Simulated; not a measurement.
Run report: Ti$_{4}$O, single-point calculation

System: Ti$_{4}$O (slab, 5 atoms in the cell).
Method: DFT, r2SCAN, plane waves, PAW, no spin polarisation.

The structure derives from an entry of the Crystallography Open Database. Figures and captions count atoms from 1; the log counts them from 0 in places.

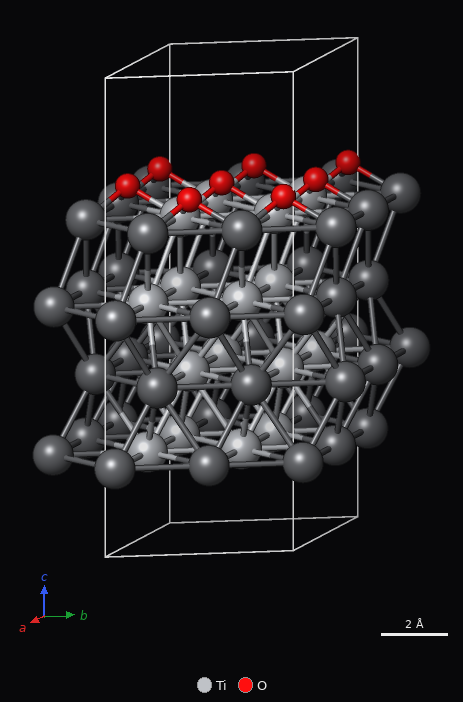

Fig. 1: The structure as given in the input (ball-and-stick view of the 2 × 2 repeat of the cell, with the vacuum cut short, seen slightly off an axis; neighbours outside the cell are drawn fainter). Near neighbours in the crystal (not all of them lie inside the picture): Ti has 9 Ti at 2.87 to 2.94 Å; Ti has 12 Ti at 2.86 to 2.94 Å; Ti has 11 Ti at 2.86 to 2.94 Å; Ti has 3 O at 1.89 to 1.91 Å and 8 Ti at 2.94 Å; O has 3 Ti at 1.89 to 1.91 Å.

### Key numbers

| quantity | value |
| --- | --- |
| outcome | converged |
| electrons treated | 54 |
| free energy | −10587.1230 eV |
| Fermi energy | 2.242 eV |
| gap on the k-point mesh | none (metallic) |
| largest force (length of the vector) | 0.505 eV/Å |
| hardware | 1 thread of AMD EPYC (Zen 3), 32 GiB of memory available, shared host |
| wall time | 58 s |
| peak memory | 0.96 GiB |

Settings chosen away from the usual ones: scf.lower_state_search set to off; basis.ecutwfc removed.

### The input
```yaml
crystal:
  lattice:
    - [2.9357969437, 0.0, 0.0]
    - [-1.4678984718, 2.5424747336, 0.0]
    - [0.0, 0.0, 25.9542893572]
  atoms:
    - { symbol: Ti, position: [0.6666666666, 0.3333333333, 0.3274988532] }
    - { symbol: Ti, position: [0.3333333333, 0.6666666667, 0.4168134332] }
    - { symbol: Ti, position: [0.6721228689, 0.3442457378, 0.5060336816] }
    - { symbol: Ti, position: [0.273461952, 0.546923904, 0.6021019996] }
    - { symbol: O, position: [-0.0628481059, -0.1256962119, 0.634882172] }
kpoints:
  mp_grid: { grid: [12, 12, 1] }
hamiltonian:
  xc: r2scan
scf:
  occupations: { method: gaussian, width: 0.1 }
  lower_state_search: "off"
output:
  forces: true
  eigenvalues: true
efield:
  axis: 3
  dipole_correction: true
  ramp_width: 0.04
```

Command:
```bash
dft run input.yaml --threads 1 --pin off --max-ram 2560MiB --backend cpu --events-out ev --progress --plain --runs-dir out
```

### Log
```
Engine: dft, x86_64-unknown-linux-gnu
Pseudopotentials: kind: paw
Pseudopotential: Ti, paw, valence charge 12, recommended cutoff 500 eV (meta_gga), Ti.paw
Pseudopotential: O, paw, valence charge 6, recommended cutoff 500 eV (meta_gga), O.paw
Functional definition: r2SCAN
  parameter k0 = 0.174
  parameter k1 = 0.065
  parameter a1 = 4.9479
  exchange = r2scan_x(k0 = k0, k1 = k1, a1 = a1)
  correlation = r2scan_c
Crystal: 5 atoms, lattice volume = 193.728 Å³
Basis set: ecut = 500 eV, 4991 PW (Γ), exchange–correlation on 96×96×768 points (64 copies of the dense FFT grid, shifted against one another)
Bands: 33, of which v1, the nominal top of the filled ones, is band 27 counted from 1 (26 counted from 0)
Symmetry: 2 space group operations
Space group: Cm (ITA 8), of the structure as read, at distance tolerance 5.8e-5 Å
k-points: 43 of 144 (time reversal used)
Non-local potential: Ti, projectors of the file, l = 0: 3, l = 1: 2, l = 2: 3, l = 3: 1
Non-local potential: O, projectors of the file, l = 0: 2, l = 1: 2, l = 2: 1
PAW form: soft (Blöchl's): semilocal exchange-correlation on the pseudo side does not see the compensation charge
PAW frozen core: Ti, regenerated for the run's functional (the file was generated under x = pbe(κ = 0.804, μ = 0.2195149727645171), c = pbe(β = 0.06672455060314922))
PAW frozen core: O, regenerated for the run's functional (the file was generated under x = pbe(κ = 0.804, μ = 0.2195149727645171), c = pbe(β = 0.06672455060314922))
PAW one-centre angular grid: Ti, 590 points (default); XC on 160 Gauss nodes
PAW one-centre angular grid: O, 302 points (default); XC on 160 Gauss nodes
Initial density: superposition of atomic densities (neutral atoms: chi_scale 0, normalization atom), corrected by the library's trained network
Initial wavefunctions: pseudopotential atomic-orbital guess
Functional: x = r2scan, c = r2scan; τ floored in thin density (d = 2e-4 eV/Å³)
SCF iter   1: F=-10580.359046 eV  HF=-10587.105872 eV  |F-HF|=6.75e0  |Δ(HF+E_count)|=         —  Δρ=1.48e-2  dr2=5.00e0  dr2_τ=1.58e-1  ethr=1.77e-3  p=0.018 e·Å  D=1.68e-2 V/Å  ΔV_dip=-0.44 eV  dr2_dipole=1.98e0  V_vac-E_F(+/−)=3.61/4.04 eV  ⟨swp⟩=7.9  Hψ=6784  notcnv=0
efield: sawtooth ramp at fractional position 0.9612 (placed from the atoms, in the widest stretch of the axis that holds none; the zero of the levels goes with the place), width 0.0400; the density the first Hamiltonian is built on has a dipole p = 0.018 e·Å; the dipole correction subtracts the counter field D = 1.68e-2 V/Å, which shifts the + side's vacuum level by -0.44 eV against the − side's; the planar-averaged density in the ramp window peaks in size at 2.5e-5 e/Å³
preconditioner: auto → LDOS  [metal: Δε(μ)=0.012 eV  Ē_g=4.028 eV  σ=0.100 eV  W_gap=0.06  n_scr=18 (ndim 8)  ℏωp=11.9 eV  f_vac=0.562  D(μ)=6.60/eV (n_scr^D=26)  β→1.0]
SCF iter   2: F=-10586.832906 eV  HF=-10587.133818 eV  |F-HF|=3.01e-1  |Δ(HF+E_count)|=   2.79e-2  Δρ=9.43e-3  dr2=2.86e-1  dr2_τ=2.62e-2  ethr=1.77e-3  p=-0.028 e·Å  D=-2.62e-2 V/Å  ΔV_dip=0.68 eV  dr2_dipole=5.74e-2  V_vac-E_F(+/−)=5.11/4.43 eV  ⟨swp⟩=3.1  Hψ=3434  notcnv=0  defer=29
SCF iter   3: F=-10587.091243 eV  HF=-10587.126868 eV  |F-HF|=3.56e-2  |Δ(HF+E_count)|=   6.95e-3  Δρ=3.04e-3  dr2=3.90e-2  dr2_τ=1.58e-3  ethr=5.30e-4  p=-0.022 e·Å  D=-2.04e-2 V/Å  ΔV_dip=0.53 eV  dr2_dipole=1.77e-3  V_vac-E_F(+/−)=4.95/4.42 eV  ⟨swp⟩=3.3  Hψ=3586  notcnv=0  defer=29
SCF iter   4: F=-10587.121641 eV  HF=-10587.122399 eV  |F-HF|=7.57e-4  |Δ(HF+E_count)|=   4.47e-3  Δρ=6.29e-4  dr2=2.09e-3  dr2_τ=3.54e-5  ethr=7.23e-5  p=-0.019 e·Å  D=-1.78e-2 V/Å  ΔV_dip=0.46 eV  dr2_dipole=9.96e-5  V_vac-E_F(+/−)=4.96/4.50 eV  ⟨swp⟩=2.0  Hψ=2242  notcnv=0  defer=29
SCF iter   5: F=-10587.122670 eV  HF=-10587.122824 eV  |F-HF|=1.54e-4  |Δ(HF+E_count)|=   4.26e-4  Δρ=3.89e-4  dr2=4.50e-4  dr2_τ=3.10e-5  ethr=3.87e-6  p=-0.017 e·Å  D=-1.56e-2 V/Å  ΔV_dip=0.41 eV  dr2_dipole=8.66e-5  V_vac-E_F(+/−)=4.98/4.57 eV  ⟨swp⟩=2.6  Hψ=2700  notcnv=0  defer=29
SCF iter   6: F=-10587.122937 eV  HF=-10587.122913 eV  |F-HF|=2.39e-5  |Δ(HF+E_count)|=   8.89e-5  Δρ=1.04e-4  dr2=7.11e-5  dr2_τ=7.28e-7  ethr=8.33e-7  p=-0.014 e·Å  D=-1.34e-2 V/Å  ΔV_dip=0.35 eV  dr2_dipole=5.92e-7  V_vac-E_F(+/−)=4.97/4.62 eV  ⟨swp⟩=2.0  Hψ=2536  notcnv=0  defer=29
SCF iter   7: F=-10587.122957 eV  HF=-10587.122957 eV  |F-HF|=4.71e-7  |Δ(HF+E_count)|=   4.33e-5  Δρ=7.42e-5  dr2=2.37e-5  dr2_τ=8.46e-7  ethr=1.32e-7  p=-0.013 e·Å  D=-1.26e-2 V/Å  ΔV_dip=0.33 eV  dr2_dipole=1.42e-8  V_vac-E_F(+/−)=4.97/4.64 eV  ⟨swp⟩=2.7  Hψ=1838  notcnv=0  defer=29
SCF iter   8: F=-10587.122955 eV  HF=-10587.122968 eV  |F-HF|=1.23e-5  |Δ(HF+E_count)|=   1.11e-5  Δρ=3.06e-5  dr2=1.22e-5  dr2_τ=1.39e-7  ethr=4.39e-8  p=-0.013 e·Å  D=-1.19e-2 V/Å  ΔV_dip=0.31 eV  dr2_dipole=2.92e-6  V_vac-E_F(+/−)=4.97/4.66 eV  ⟨swp⟩=2.7  Hψ=2186  notcnv=0  defer=29
SCF iter   9: F=-10587.122969 eV  HF=-10587.122969 eV  |F-HF|=1.63e-7  |Δ(HF+E_count)|=   1.81e-6  Δρ=9.02e-6  dr2=3.99e-7  dr2_τ=1.83e-8  ethr=2.25e-8  p=-0.013 e·Å  D=-1.17e-2 V/Å  ΔV_dip=0.30 eV  dr2_dipole=9.39e-8  V_vac-E_F(+/−)=4.97/4.66 eV  ⟨swp⟩=1.8  Hψ=1517  notcnv=0  defer=29
SCF iter  10: F=-10587.122970 eV  HF=-10587.122970 eV  |F-HF|=4.55e-8  |Δ(HF+E_count)|=   1.58e-7  Δρ=3.45e-6  dr2=2.99e-8  dr2_τ=4.83e-10  ethr=1.85e-10  p=-0.013 e·Å  D=-1.17e-2 V/Å  ΔV_dip=0.30 eV  dr2_dipole=9.49e-9  V_vac-E_F(+/−)=4.97/4.66 eV  ⟨swp⟩=11.2  Hψ=6250  notcnv=0
SCF 1 converged in 10 iterations: F = -10587.122970 eV  dr2 = 2.99e-8
  greatest PAW one-centre occupation: 1.002 electrons in one spin orbital (limit 2), on the Ti atom at site 3 (counted from 0), in its partial waves of l = 1
```

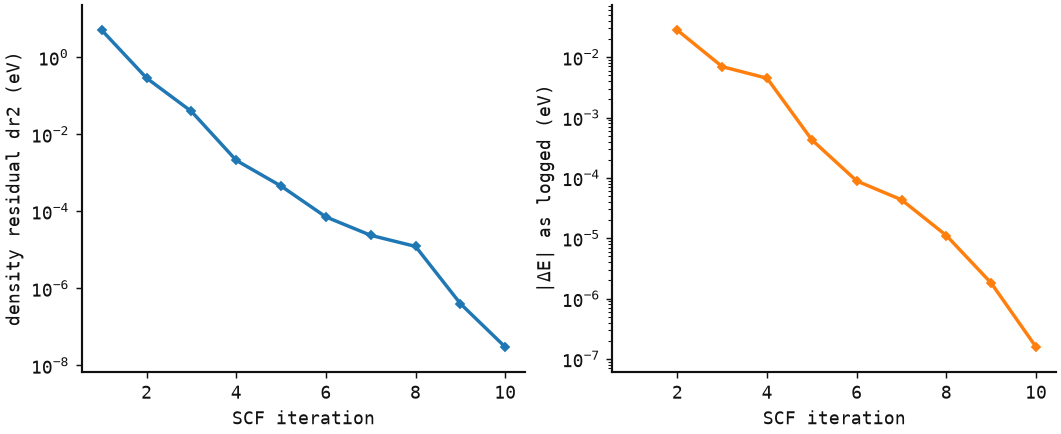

Fig. 2: Convergence of the self-consistent field: density residual dr2 and size of the energy change against the SCF iteration. The residual falls at every step.

```
SCF converged after 10 iterations
Free energy (F): -10587.122970 eV
Harris-Foulkes:  -10587.122970 eV  (|F-HF|=4.55e-8)
Internal energy: -10587.088565 eV  (E = F + TS)
E sigma→0 (E₀):  -10587.105767 eV
Entropy (-TS):   -0.034404 eV (-6.881 meV/atom)
Fermi energy:    2.242371 eV
Dipole field:    D = -0.011556 V/Å  (p = -0.012372 e·Å, saw-weighted, corrected)
Work function:   Φ+ = 4.9661 eV   Φ− = 4.6662 eV
Levels:          The Fermi level and band energies are counted from a zero that moves with the ramp; work functions are not
--- Per-component energies (eV) ---
  E_band       = -1279.527834
  E_kinetic    = 1266.072493
  E_local      = -61415.851068  (includes V_loc(G=0)·N_el)
  E_nonlocal   = 75.490153
  E_hartree    = 30071.629802
  E_xc         = -444.058402
  E_vxc        = -636.030500  (∫ρ·V_xc dr)
  E_paw        = -4386.283302  (= ΣΔE_a)
  E_vpaw       = -756.180061  (= ΣTr[D̂ρ^β])
  E_aug_tail   = 0.001369  (compensation charges beyond the density's cutoff)
  E_vtau       = 43.681622  (kinetic-family band-sum trace: ∫τ·v_τ [+ j·A + Jᵃ·Aᵃ] dr)
  E_efield     = 0.000071  (sawtooth field / dipole correction)
  E_vefield    = 0.016454  (∫n·V_field dr)
  E_ewald      = 24246.956087
  E_core_change = -1.045770  (= ΣΔE_core)
  E_smearing   = -0.034404  (= −TS)
  E_closure    = 0.000000  (closes the sum)
  Σ components = -10587.122970   (vs F -10587.122970, Δ=0.00e0)
--- Forces (eV/Å), atoms counted from 1 ---
  atom   1  Ti     0.00000000     0.01677996     0.49537424
  atom   2  Ti    -0.00000000    -0.02287582    -0.50490850
  atom   3  Ti     0.00000000     0.00606870     0.00836522
  atom   4  Ti    -0.00000000    -0.00106397     0.00467649
  atom   5  O      0.00000000     0.00110912    -0.00360797
  max |Σ_I F_I| component: 1.01e-4 eV/Å
--- Band table (eV; the first three rows and the last of 43) ---
  k-point 0: bands = ["-57.6596", "-57.0817", "-56.8381", "-56.7456", "-32.9040", "-32.6494", "-32.6246", "-32.4507", "-32.1233", "-31.9715", "-31.9709", "-31.7916", "-31.7498", "-31.7424", "-31.6661", "-31.6592", "-18.8704", "-4.4485", "-3.8324", "-3.8149", "-3.7040", "-2.3974", "-1.0115", "1.1074", "2.2153", "2.6564", "3.0444", "3.1282", "3.1290", "3.1849", "3.2049", "3.4603", "3.4958"]
  k-point 1: bands = ["-57.6536", "-57.0764", "-56.8325", "-56.7416", "-32.8994", "-32.6931", "-32.6338", "-32.4416", "-32.1237", "-32.0018", "-31.9794", "-31.8097", "-31.7644", "-31.7506", "-31.6953", "-31.6655", "-18.8301", "-4.3536", "-3.9423", "-3.7929", "-3.4982", "-2.2046", "-0.8370", "1.1570", "2.2228", "2.4396", "2.8829", "3.0769", "3.1504", "3.2477", "3.2890", "3.4314", "3.5639"]
  k-point 2: bands = ["-57.6372", "-57.0618", "-56.8171", "-56.7305", "-32.9098", "-32.7874", "-32.6590", "-32.4174", "-32.1449", "-32.0673", "-32.0010", "-31.8822", "-31.7972", "-31.7729", "-31.7558", "-31.6828", "-18.7251", "-4.3061", "-3.9684", "-3.6909", "-2.9470", "-1.6883", "-0.3761", "1.1893", "1.9743", "2.2242", "2.5024", "2.8125", "3.1217", "3.2773", "3.4881", "3.5427", "3.5860"]
  k-point 42: bands = ["-57.5683", "-57.0016", "-56.7515", "-56.6872", "-33.2309", "-32.9086", "-32.7374", "-32.3896", "-32.3328", "-32.2126", "-32.1221", "-32.0841", "-31.9988", "-31.8915", "-31.8434", "-31.8178", "-18.3468", "-4.4626", "-3.4236", "-2.9722", "0.0192", "0.4265", "0.8244", "1.1811", "1.2842", "1.5722", "1.7954", "1.9327", "2.4401", "2.5601", "3.0196", "3.4729", "4.0355"]
```

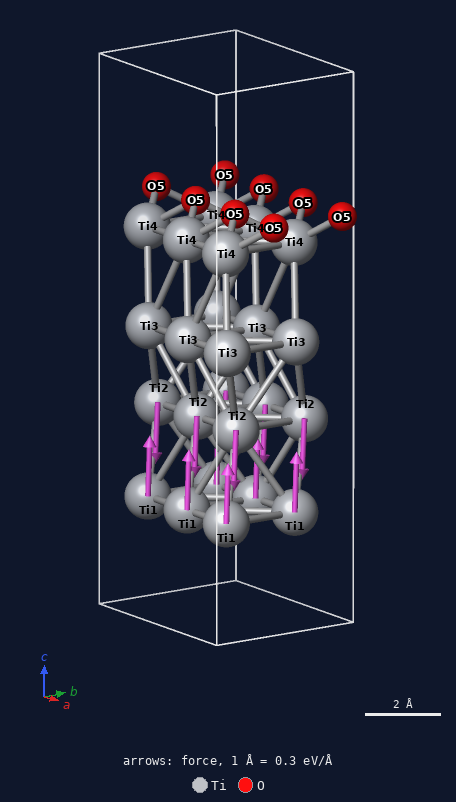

Fig. 3: Forces on the atoms as pink arrows (ball-and-stick view of the 3 × 2 repeat of the cell, with the vacuum cut short, seen slightly off an axis; atoms are numbered from 1 in the order of the input); the smallest are left out. The largest act on Ti2 (0.51 eV/Å); Ti1 (0.50 eV/Å). The geometry is not a stationary point of this energy.

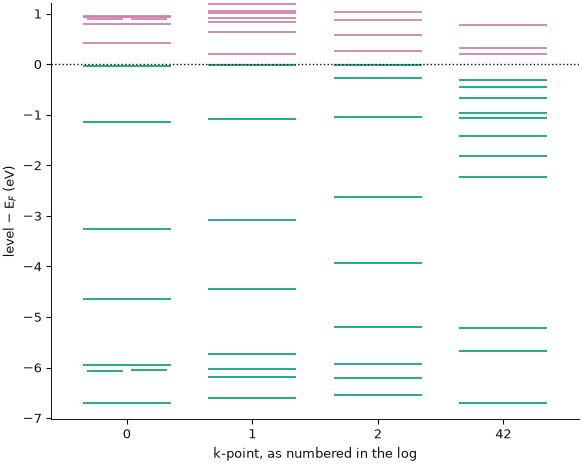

Fig. 4: Kohn–Sham levels near the Fermi level (dotted) at the few k-points that the log prints; levels within 0.02 eV of each other stand side by side. The system is metallic on the full mesh.
